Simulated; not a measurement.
# Single-point calculation, with input and output: Pt

System: Pt (3 atoms in the cell).
Method: DFT, PBE, dispersion d3bjatm, plane waves, PAW, no spin polarisation.

The structure derives from a Materials Project entry.

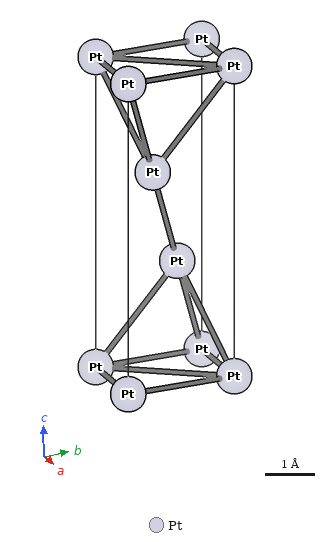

Figure 1. The structure as given in the input (ball-and-stick view of the reduced cell, seen slightly off an axis). An atom can appear more than once, as a periodic image.

Input
```yaml
crystal:
  lattice:
    - [4.8271894532, 1.103e-07, -0.0022881968]
    - [1.48e-07, 6.4763046839, 0.000624461]
    - [-2.414287513, 0.0001408667, 1.4917335874]
  atoms:
    - { symbol: Pt, position: [0.0, 0.0, 0.0] }
    - { symbol: Pt, position: [0.3333333333, 0.6666666667, 0.0] }
    - { symbol: Pt, position: [0.6666666667, 0.3333333333, 0.0] }
basis:
  ecutwfc: 420
kpoints:
  mp_grid: { grid: [7, 6, 23] }
hamiltonian:
  xc: pbe
  dispersion: d3bjatm
scf:
  occupations: { method: gaussian, width: 0.1 }
output:
  forces: true
  eigenvalues: true
  stress: true
```

Run on 8 threads of Intel Xeon @ 2.50GHz (Skylake/Cascade Lake), 192 GiB of memory available, shared host.

Launched with:
```bash
dft run input.yaml --threads 8 --pin off --max-ram 20480MiB --backend cpu --events-out ev --progress --plain --runs-dir out
```

What the program printed
```
Engine: dft, x86_64-unknown-linux-gnu
Pseudopotentials: kind: paw
Pseudopotential: Pt, paw, valence charge 18, recommended cutoff 420 eV (normal), Pt.paw
Functional definition: PBE
  parameter kappa = 0.804
  parameter beta = 0.06672455060314922
  exchange = pbe_x(kappa = kappa, mu = beta*pi^2/3)
  correlation = pbe_c(beta = beta)
Crystal: 3 atoms, lattice volume = 46.599 Å³
Basis set: ecut = 420 eV, 897 PW (Γ), exchange–correlation on 72×90×40 points (8 copies of the dense FFT grid, shifted against one another)
Bands: 33, of which v1, the nominal top of the filled ones, is band 27 counted from 1 (26 counted from 0)
Symmetry: 6 space group operations
Space group: P-1 (ITA 2), of the structure as read, at distance tolerance 3.6e-5 Å
k-points: 484 of 966
Non-local potential: Pt, projectors of the file, l = 0: 3, l = 1: 2, l = 2: 2, l = 3: 1
PAW form: soft (Blöchl's): semilocal exchange-correlation on the pseudo side does not see the compensation charge
PAW one-centre angular grid: Pt, 590 points (default); XC on 64 Gauss nodes
Initial density: superposition of atomic densities (neutral atoms: chi_scale 0, normalization atom), corrected by the library's trained network
Initial wavefunctions: pseudopotential atomic-orbital guess
Functional: x = pbe(κ = 0.804, μ = 0.2195149727645171), c = pbe(β = 0.06672455060314922)
SCF iter   1: F=—  HF=-37570.905834 eV  |F-HF|=—  |Δ(HF+E_count)|=         —  Δρ=4.11e-3  dr2=1.81e-3  ethr=1.77e-3  ⟨swp⟩=5.2  Hψ=56243  notcnv=0  defer=3
preconditioner: auto → Kerker (q_TF=auto, 2.796 Å⁻¹)  [metal: Δε(μ)=0.000 eV  Ē_g=9.221 eV  σ=0.100 eV  W_gap=0.00  n_scr=22 (ndim 8)  ℏωp=29.8 eV  f_vac=0.000  D(μ)=4.42/eV (n_scr^D=50)]
SCF iter   2: F=—  HF=-37570.909121 eV  |F-HF|=—  |Δ(HF+E_count)|=   3.29e-3  Δρ=2.15e-3  dr2=4.62e-4  ethr=3.35e-6  ⟨swp⟩=3.0  Hψ=36400  notcnv=0  defer=3
SCF iter   3: F=—  HF=-37570.909598 eV  |F-HF|=—  |Δ(HF+E_count)|=   4.78e-4  Δρ=2.39e-4  dr2=7.34e-6  ethr=8.56e-7  ⟨swp⟩=2.3  Hψ=24249  notcnv=0  defer=3
SCF iter   4: F=—  HF=-37570.909577 eV  |F-HF|=—  |Δ(HF+E_count)|=   2.13e-5  Δρ=3.73e-5  dr2=4.14e-7  ethr=1.36e-8  ⟨swp⟩=2.3  Hψ=24753  notcnv=0  defer=3
iter 5 did not close the SCF: its close was put off for the readings that it lacked (scf_convergence_deferred on its scf_iter line)
SCF iter   5: F=-37570.909577 eV  HF=-37570.909577 eV  |F-HF|=4.86e-9  |Δ(HF+E_count)|=   5.26e-8  Δρ=1.10e-5  dr2=4.70e-8  ethr=7.66e-10  ⟨swp⟩=2.6  Hψ=25888  notcnv=0  defer=3
SCF iter   6: F=-37570.909577 eV  HF=-37570.909577 eV  |F-HF|=2.98e-10  |Δ(HF+E_count)|=   1.09e-9  Δρ=3.36e-6  dr2=4.34e-9  ethr=8.70e-11  ⟨swp⟩=4.1  Hψ=52419  notcnv=0
SCF 1 converged in 6 iterations: F = -37570.909577 eV  dr2 = 4.34e-9
  greatest PAW one-centre occupation: 1.000 electrons in one spin orbital (limit 2), on the Pt atom at site 2 (counted from 0), in its partial waves of l = 0
SCF converged after 6 iterations
Free energy (F): -37570.909577 eV
Harris-Foulkes:  -37570.909577 eV  (|F-HF|=2.98e-10)
Internal energy: -37570.887330 eV  (E = F + TS)
E sigma→0 (E₀):  -37570.898454 eV
Entropy (-TS):   -0.022246 eV (-7.415 meV/atom)
Fermi energy:    22.477774 eV
--- Per-component energies (eV) ---
  E_band       = -427.173055
  E_kinetic    = 1912.867909
  E_local      = -4519.506160  (includes V_loc(G=0)·N_el)
  E_nonlocal   = 599.409652
  E_hartree    = 1677.009728
  E_xc         = -785.453296
  E_vxc        = -908.678015  (∫ρ·V_xc dr)
  E_paw        = -28361.908635  (= ΣΔE_a)
  E_vpaw       = -865.286895  (= ΣTr[D̂ρ^β])
  E_aug_tail   = 0.000579  (compensation charges beyond the density's cutoff)
  E_ewald      = -8091.349545
  E_disp       = -1.957562  (pairwise vdW)
  E_smearing   = -0.022246  (= −TS)
  E_closure    = 0.000000  (closes the sum)
  Σ components = -37570.909577   (vs F -37570.909577, Δ=0.00e0)
--- Forces (eV/Å), atoms counted from 1 ---
  atom   1  Pt     0.00000000     0.00000000     0.00000000
  atom   2  Pt     0.00000000     0.00000000     0.00000000
  atom   3  Pt     0.00000000     0.00000000    -0.00000000
  max |Σ_I F_I| component: 5.37e-28 eV/Å
--- Stress (GPa, compression-positive) ---
       -5.242492      -3.021031      -0.020154
       -3.021030       5.633430       0.002683
       -0.020154       0.002684      -5.867055
  P = ⅓ Tr σ = -1.8254 GPa (-18.254 kbar)
--- Band table (eV; the first three rows and the last of 484) ---
  k-point 0: bands = ["-75.9126", "-75.8804", "-75.8804", "-30.3646", "-30.3646", "-29.9977", "-29.9977", "-29.9655", "-29.9420", "-29.9420", "-29.9180", "-29.8691", "12.5893", "15.6102", "15.6102", "18.1553", "18.5468", "18.5468", "18.6425", "19.5404", "19.5404", "19.5440", "19.6786", "19.6786", "20.8294", "21.3242", "21.4968", "21.4968", "21.6638", "21.6638", "34.0770", "34.0770", "37.0755"]
  k-point 1: bands = ["-75.9116", "-75.8801", "-75.8801", "-30.3628", "-30.3626", "-30.0060", "-30.0048", "-29.9685", "-29.9450", "-29.9437", "-29.9242", "-29.8813", "12.7585", "15.7552", "15.7558", "18.1225", "18.4864", "18.4866", "18.6674", "19.2733", "19.2741", "19.5898", "19.6528", "19.6539", "20.7871", "21.3499", "21.4319", "21.4341", "22.1803", "22.1808", "34.1276", "34.1308", "37.2749"]
  k-point 2: bands = ["-75.9086", "-75.8792", "-75.8792", "-30.3577", "-30.3573", "-30.0278", "-30.0260", "-29.9786", "-29.9515", "-29.9494", "-29.9412", "-29.9150", "13.2491", "16.1527", "16.1543", "18.0448", "18.3397", "18.3411", "18.5557", "18.5567", "18.7109", "19.7234", "19.9851", "19.9860", "20.6801", "21.3982", "21.4013", "21.4543", "23.0751", "23.0755", "34.1882", "34.1953", "37.5385"]
  k-point 483: bands = ["-75.8901", "-75.8833", "-75.8703", "-30.4158", "-30.2779", "-30.1512", "-30.0897", "-30.0867", "-30.0863", "-30.0018", "-29.9448", "-29.9411", "15.9167", "16.1466", "16.1914", "16.6367", "17.6548", "18.5905", "18.8951", "19.0883", "19.4228", "19.6116", "20.4886", "21.5294", "21.5673", "21.7512", "22.5364", "22.9972", "24.8908", "26.0743", "28.9054", "31.1592", "33.4470"]
```

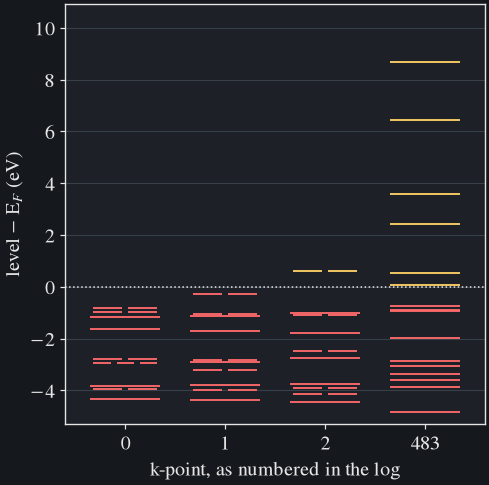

Figure 2. Kohn–Sham levels near the Fermi level (dotted) at the few k-points that the log prints; levels within 0.02 eV of each other stand side by side. The system is metallic on the full mesh.

Key numbers

```tsv
quantity	value
outcome	converged
space group (tolerance 0.01 Å)	C2/m (12)
electrons treated	54
free energy	−37570.9096 eV
Fermi energy	22.478 eV
gap on the k-point mesh	none (metallic)
pressure	−1.83 GPa
largest force (length of the vector)	under 0.001 eV/Å
wall time	8.3 s (CPU time 56 s)
peak memory	0.85 GiB
```

Settings chosen away from the usual ones: hamiltonian.dispersion set to d3bjatm. Spin–orbit coupling is left out, which matters for Pt.
